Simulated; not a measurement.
## Geometry relaxation of C$_{4}$H$_{12}$Si

- system: C$_{4}$H$_{12}$Si
- method: RKS PBE0-D4/def2-TZVP

Figures and captions count atoms from 1; the log counts them from 0 in places.

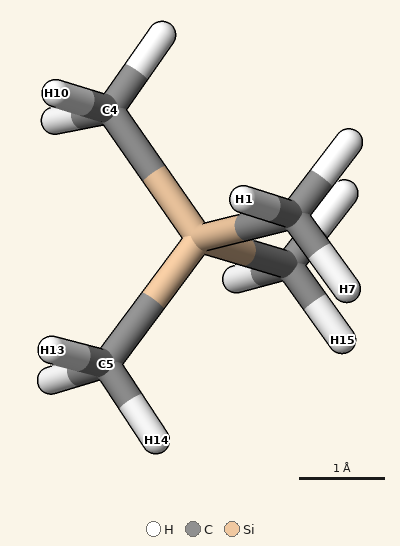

Fig. 1: The input geometry (stick view, seen on its broad side; atoms are numbered from 1 in the order of the input). Bond lengths as drawn: C–H 1.09 Å and C–Si 1.88 Å.

### The input
```yaml
crystal:
  periodic: [false, false, false]
  atoms:
    - {symbol: H, position_ang: [-1.401850, 1.017114, 0.719119]}
    - {symbol: C, position_ang: [-1.602772, -0.000159, 0.370632]}
    - {symbol: Si, position_ang: [-0.043385, -0.801364, -0.297485]}
    - {symbol: C, position_ang: [1.251828, -0.878584, 1.056378]}
    - {symbol: C, position_ang: [0.611847, 0.205268, -1.737620]}
    - {symbol: C, position_ang: [-0.441946, -2.540409, -0.880960]}
    - {symbol: H, position_ang: [-2.378361, 0.056392, -0.398264]}
    - {symbol: H, position_ang: [-2.009095, -0.568157, 1.212187]}
    - {symbol: H, position_ang: [0.891873, -1.450278, 1.916286]}
    - {symbol: H, position_ang: [1.513173, 0.124607, 1.402698]}
    - {symbol: H, position_ang: [2.167615, -1.357233, 0.698546]}
    - {symbol: H, position_ang: [1.512336, -0.250128, -2.158988]}
    - {symbol: H, position_ang: [0.868479, 1.218884, -1.419273]}
    - {symbol: H, position_ang: [-0.129219, 0.279442, -2.538346]}
    - {symbol: H, position_ang: [-1.196605, -2.528627, -1.672272]}
    - {symbol: H, position_ang: [-0.828198, -3.153356, -0.061857]}
    - {symbol: H, position_ang: [0.447896, -3.037317, -1.277267]}
basis:
  gaussian: {orbitals: def2-TZVP}
hamiltonian: {xc: pbe0, dispersion: d4}
relax: {f_tol: 0.005, max_steps: 200}
```

Hardware: 4 CPU threads, shared host.

Run as:
```bash
dft run in.yaml --threads 4 --pin off --events-out ev --progress --plain --max-ram 46080MiB --backend cuda --devices 0, --max-vram 37GiB
```

### Log
```
Functional definition: PBE0
  name "PBE0"
  cite "Adamo & Barone, J. Chem. Phys. 110, 6158 (1999) doi:10.1063/1.478522"
  cite "Perdew, Burke & Ernzerhof, Phys. Rev. Lett. 77, 3865 (1996) doi:10.1103/PhysRevLett.77.3865"
  parent pbe
  parameter a = 0.25
  parameter kappa = 0.804
  parameter beta = 0.06672455060314922
  exchange = (1 - a)*pbe_x(kappa = kappa, mu = beta*pi^2/3) + a*exact_x
  correlation = pbe_c(beta = beta)
1516 factors; their error is unknown
mean field evaluation 1: about -12199.2331 eV, gradient 8.7e1 eV
mean field evaluation 2: about -12195.8778 eV, gradient 8.9e1 eV
mean field evaluation 4: about -12216.0453 eV, gradient 2.7e0 eV
mean field evaluation 8: about -12216.0571 eV, gradient 3.1e-2 eV
mean field evaluation 16: about -12216.0743 eV, gradient 8.0e-6 eV
mean field -12216.07430004 eV, -448.9324501740 hartree, gradient 8.0e-6 eV, S^2 0.000000; 0 other end points of the search recorded, 0 dependent functions left out
the calculation of the forces begins
reference -12216.07433593 eV, -448.9324514928 hartree; 25, 25 occupied and 208, 208 virtual orbitals, 1516 factors
relax step   1: F+E_penalty+E_count = -12216.37824116 eV  Δ(F+E_penalty+E_count) = +0.000e0 eV  max|allowed force component| = 6.986e-2 eV/Å  Δτ_max = 0.0000 Å  (27 SCF iters, accepted)
these checks for a lower state are left out or cut short: starts, cluster_reference, orbital_swaps, neighbouring_geometries, increment
1516 factors; their error is unknown
mean field -12216.07468376 eV, -448.9324642752 hartree, gradient 3.8e-6 eV, S^2 0.000000; 0 other end points of the search recorded, 0 dependent functions left out
the calculation of the forces begins
reference -12216.07471964 eV, -448.9324655939 hartree; 25, 25 occupied and 208, 208 virtual orbitals, 1516 factors
relax step   2: F+E_penalty+E_count = -12216.37856301 eV  Δ(F+E_penalty+E_count) = -3.219e-4 eV  max|allowed force component| = 1.344e-2 eV/Å  Δτ_max = 0.0054 Å  (29 SCF iters, accepted)
these checks for a lower state are left out or cut short: starts, cluster_reference, orbital_swaps, neighbouring_geometries, increment
1516 factors; their error is unknown
mean field -12216.07471279 eV, -448.9324653421 hartree, gradient 3.9e-6 eV, S^2 0.000000; 0 other end points of the search recorded, 0 dependent functions left out
the calculation of the forces begins
reference -12216.07474867 eV, -448.9324666607 hartree; 25, 25 occupied and 208, 208 virtual orbitals, 1516 factors
relax step   3: F+E_penalty+E_count = -12216.37862384 eV  Δ(F+E_penalty+E_count) = -6.083e-5 eV  max|allowed force component| = 6.392e-3 eV/Å  Δτ_max = 0.0071 Å  (30 SCF iters, accepted)
these checks for a lower state are left out or cut short: starts, cluster_reference, orbital_swaps, neighbouring_geometries, increment
1516 factors; their error is unknown
mean field evaluation 32: about -12216.0647 eV, gradient 4.1e-1 eV
mean field -12216.07475397 eV, -448.9324668555 hartree, gradient 3.8e-6 eV, S^2 0.000000; 0 other end points of the search recorded, 0 dependent functions left out
the calculation of the forces begins
reference -12216.07478985 eV, -448.9324681739 hartree; 25, 25 occupied and 208, 208 virtual orbitals, 1516 factors
relax step   4: F+E_penalty+E_count = -12216.37863418 eV  Δ(F+E_penalty+E_count) = -1.035e-5 eV  max|allowed force component| = 4.595e-4 eV/Å  Δτ_max = 0.0032 Å  (30 SCF iters, accepted)
```

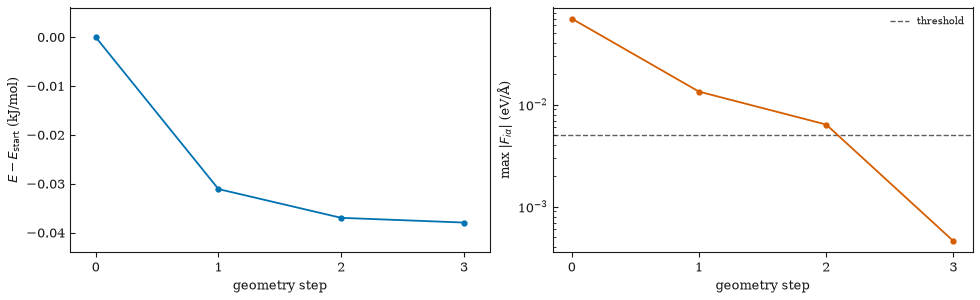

Fig. 2: Progress of the relaxation, step by step (the first geometry is step 0 here and step 1 in the log).

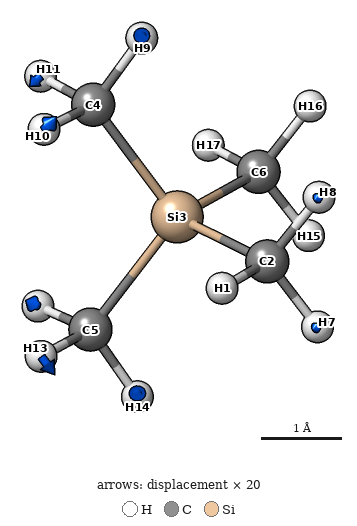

Fig. 3: The starting structure with the displacements as blue arrows, magnified 20 times (ball-and-stick view, seen at a tilt). The two geometries are laid on each other by the best rigid fit. After 3 geometry steps the energy has fallen by 0.04 kJ/mol. The largest force component goes from 0.07 to 0.00046 eV/Å. The atom that moves furthest after the best rigid fit is H13 (0.015 Å). By element the largest moves are H 0.015 Å, C 0.004 Å, Si 0.003 Å. (Atoms are counted from 1 in the order of the input.)

```
1516 factors; their error is unknown
mean field -12216.07475397 eV, -448.9324668555 hartree, gradient 2.0e-5 eV, S^2 0.000000; 1 other end points of the search recorded, 0 dependent functions left out
the calculation of the forces begins
reference -12216.07478985 eV, -448.9324681739 hartree; 25, 25 occupied and 208, 208 virtual orbitals, 1516 factors
Total energy: -12216.37867006 eV, -448.9436355658 hartree
Atom 0 at    -1.399948     1.019618     0.719722 Å, force     0.000134     0.000204     0.000057 eV/Å
Atom 1 at    -1.600784     0.002799     0.371307 Å, force     0.000144     0.000118     0.000013 eV/Å
Atom 2 at    -0.045108    -0.803801    -0.298042 Å, force     0.000028     0.000017    -0.000007 eV/Å
Atom 3 at     1.251663    -0.879870     1.055234 Å, force    -0.000028     0.000018    -0.000012 eV/Å
Atom 4 at     0.611889     0.203700    -1.737507 Å, force    -0.000008    -0.000020     0.000060 eV/Å
Atom 5 at    -0.443121    -2.541710    -0.881165 Å, force     0.000007     0.000167     0.000082 eV/Å
Atom 6 at    -2.376971     0.061371    -0.396642 Å, force    -0.000261     0.000052    -0.000249 eV/Å
Atom 7 at    -2.008003    -0.563247     1.213570 Å, force    -0.000147    -0.000159     0.000292 eV/Å
Atom 8 at     0.895878    -1.460117     1.911023 Å, force    -0.000024    -0.000460     0.000068 eV/Å
Atom 9 at     1.506500     0.120928     1.414553 Å, force    -0.000022     0.000239     0.000281 eV/Å
Atom 10 at     2.171612    -1.348321     0.694826 Å, force     0.000277     0.000037    -0.000151 eV/Å
Atom 11 at     1.519386    -0.244278    -2.151527 Å, force     0.000333    -0.000000     0.000024 eV/Å
Atom 12 at     0.855919     1.223337    -1.426963 Å, force    -0.000126     0.000378    -0.000025 eV/Å
Atom 13 at    -0.124675     0.268454    -2.543065 Å, force    -0.000115    -0.000329    -0.000356 eV/Å
Atom 14 at    -1.197943    -2.529720    -1.672203 Å, force    -0.000342     0.000040    -0.000150 eV/Å
Atom 15 at    -0.829241    -3.154447    -0.061954 Å, force    -0.000243    -0.000119     0.000252 eV/Å
Atom 16 at     0.446563    -3.038599    -1.277653 Å, force     0.000394    -0.000184    -0.000179 eV/Å
Dipole moment:    -0.000006    -0.000009    -0.000002 e Å
```

### Trajectory as extended XYZ (Å, eV, eV/Å), 4 frames, from step=1 to step=4
```
17
Properties=species:S:1:pos:R:3:forces:R:3 step=1 energy=-12216.37824
H    -1.4019    1.0171    0.7191   -0.0204  -0.0106   0.0004
C    -1.6028   -0.0002    0.3706    0.0223   0.0167   0.0016
Si   -0.0434   -0.8014   -0.2975   -0.0491  -0.0699  -0.0169
C     1.2518   -0.8786    1.0564    0.0004  -0.0088  -0.0246
C     0.6118    0.2053   -1.7376    0.0088  -0.0228   0.0111
C    -0.4419   -2.5404   -0.8810    0.0094   0.0106   0.0024
H    -2.3784    0.0564   -0.3983    0.0067   0.0056   0.0038
H    -2.0091   -0.5682    1.2122    0.0052   0.0075  -0.0014
H     0.8919   -1.4503    1.9163    0.0019   0.0169   0.0001
H     1.5132    0.1246    1.4027    0.0103   0.0037   0.0297
H     2.1676   -1.3572    0.6985    0.0007   0.0059   0.0013
H     1.5123   -0.2501   -2.1590    0.0011   0.0052   0.0026
H     0.8685    1.2189   -1.4193   -0.0020   0.0238  -0.0213
H    -0.1292    0.2794   -2.5383    0.0043   0.0131   0.0102
H    -1.1966   -2.5286   -1.6723    0.0013   0.0015   0.0021
H    -0.8282   -3.1534   -0.0619    0.0005   0.0026  -0.0009
H     0.4479   -3.0373   -1.2773   -0.0014  -0.0011  -0.0002
17
Properties=species:S:1:pos:R:3:forces:R:3 step=2 energy=-12216.37856
H    -1.4012    1.0190    0.7197   -0.0002  -0.0061  -0.0024
C    -1.6014    0.0019    0.3711    0.0049  -0.0036  -0.0024
Si   -0.0454   -0.8045   -0.2983   -0.0043   0.0005   0.0010
C     1.2513   -0.8781    1.0550    0.0010  -0.0110  -0.0078
C     0.6120    0.2047   -1.7361    0.0025  -0.0134  -0.0020
C    -0.4423   -2.5433   -0.8819    0.0012   0.0113   0.0041
H    -2.3773    0.0597   -0.3972   -0.0024   0.0016   0.0012
H    -2.0081   -0.5648    1.2132   -0.0024   0.0016   0.0011
H     0.8930   -1.4519    1.9139    0.0023   0.0011   0.0054
H     1.5109    0.1239    1.4071   -0.0010   0.0014   0.0057
H     2.1687   -1.3531    0.6966    0.0011   0.0013   0.0017
H     1.5149   -0.2478   -2.1552    0.0005   0.0023  -0.0007
H     0.8641    1.2211   -1.4217   -0.0031   0.0046  -0.0025
H    -0.1274    0.2767   -2.5383    0.0002   0.0047  -0.0038
H    -1.1970   -2.5314   -1.6731    0.0003   0.0001   0.0007
H    -0.8286   -3.1561   -0.0628    0.0001   0.0007  -0.0004
H     0.4475   -3.0401   -1.2783   -0.0006   0.0027   0.0012
17
Properties=species:S:1:pos:R:3:forces:R:3 step=3 energy=-12216.37862
H    -1.4004    1.0192    0.7196   -0.0001  -0.0013  -0.0005
C    -1.6008    0.0023    0.3711   -0.0055   0.0032   0.0025
Si   -0.0451   -0.8039   -0.2981    0.0000   0.0000   0.0000
C     1.2514   -0.8795    1.0551    0.0046  -0.0007   0.0049
C     0.6118    0.2038   -1.7371    0.0023   0.0033  -0.0054
C    -0.4427   -2.5416   -0.8812   -0.0018  -0.0064  -0.0020
H    -2.3771    0.0607   -0.3969    0.0010  -0.0001   0.0008
H    -2.0080   -0.5639    1.2134    0.0006   0.0007  -0.0010
H     0.8949   -1.4576    1.9121    0.0005   0.0001  -0.0012
H     1.5080    0.1216    1.4124   -0.0006  -0.0012   0.0000
H     2.1706   -1.3501    0.6955   -0.0008   0.0009   0.0002
H     1.5178   -0.2456   -2.1530   -0.0007   0.0007   0.0007
H     0.8585    1.2226   -1.4257   -0.0009  -0.0010  -0.0006
H    -0.1257    0.2711   -2.5416    0.0009  -0.0006   0.0006
H    -1.1975   -2.5298   -1.6724    0.0010   0.0003   0.0011
H    -0.8289   -3.1545   -0.0621    0.0005   0.0011  -0.0009
H     0.4471   -3.0385   -1.2776   -0.0010   0.0010   0.0006
17
Properties=species:S:1:pos:R:3:forces:R:3 step=4 energy=-12216.37863
H    -1.3999    1.0196    0.7197    0.0001   0.0002   0.0001
C    -1.6008    0.0028    0.3713    0.0001   0.0001   0.0000
Si   -0.0451   -0.8038   -0.2980    0.0000   0.0000   0.0000
C     1.2517   -0.8799    1.0552    0.0000   0.0000   0.0000
C     0.6119    0.2037   -1.7375    0.0000   0.0000   0.0001
C    -0.4431   -2.5417   -0.8812    0.0000   0.0002   0.0001
H    -2.3770    0.0614   -0.3966   -0.0003   0.0001  -0.0002
H    -2.0080   -0.5632    1.2136   -0.0001  -0.0002   0.0003
H     0.8959   -1.4601    1.9110    0.0000  -0.0005   0.0001
H     1.5065    0.1209    1.4146    0.0000   0.0002   0.0003
H     2.1716   -1.3483    0.6948    0.0003   0.0000  -0.0002
H     1.5194   -0.2443   -2.1515    0.0003   0.0000   0.0000
H     0.8559    1.2233   -1.4270   -0.0001   0.0004   0.0000
H    -0.1247    0.2685   -2.5431   -0.0001  -0.0003  -0.0004
H    -1.1979   -2.5297   -1.6722   -0.0003   0.0000  -0.0001
H    -0.8292   -3.1544   -0.0620   -0.0002  -0.0001   0.0003
H     0.4466   -3.0386   -1.2777    0.0004  -0.0002  -0.0002
```

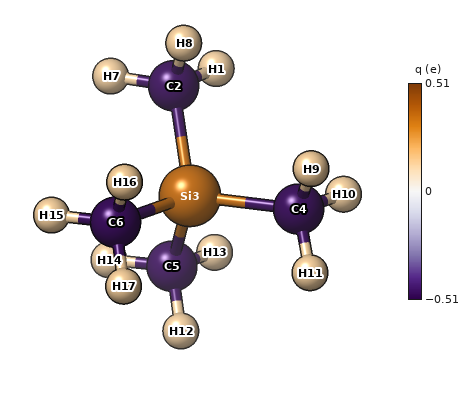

Fig. 4: Mulliken charges, as the colour of each atom (ball-and-stick view, seen at a tilt; atoms are numbered from 1 in the order of the input; Mulliken charges depend strongly on the basis). By element: H +0.13, C −0.48 and Si +0.36 e.

### Summary

```csv
quantity,value
outcome,converged
total energy,−12216.3787 eV
mean-field energy,−12216.0748 eV
dispersion energy,−0.3039 eV
SCF solution under orbital rotations,stable
largest force (length of the vector) at the end,under 0.001 eV/Å
dipole moment,0.00 D
wall time,12 s (CPU time 15 s)
peak memory,1 GiB
```

Hardware: one NVIDIA H100 GPU, with 4 threads of AMD EPYC 7R13. The machine and GPU were shared with other jobs. The program was a development build.
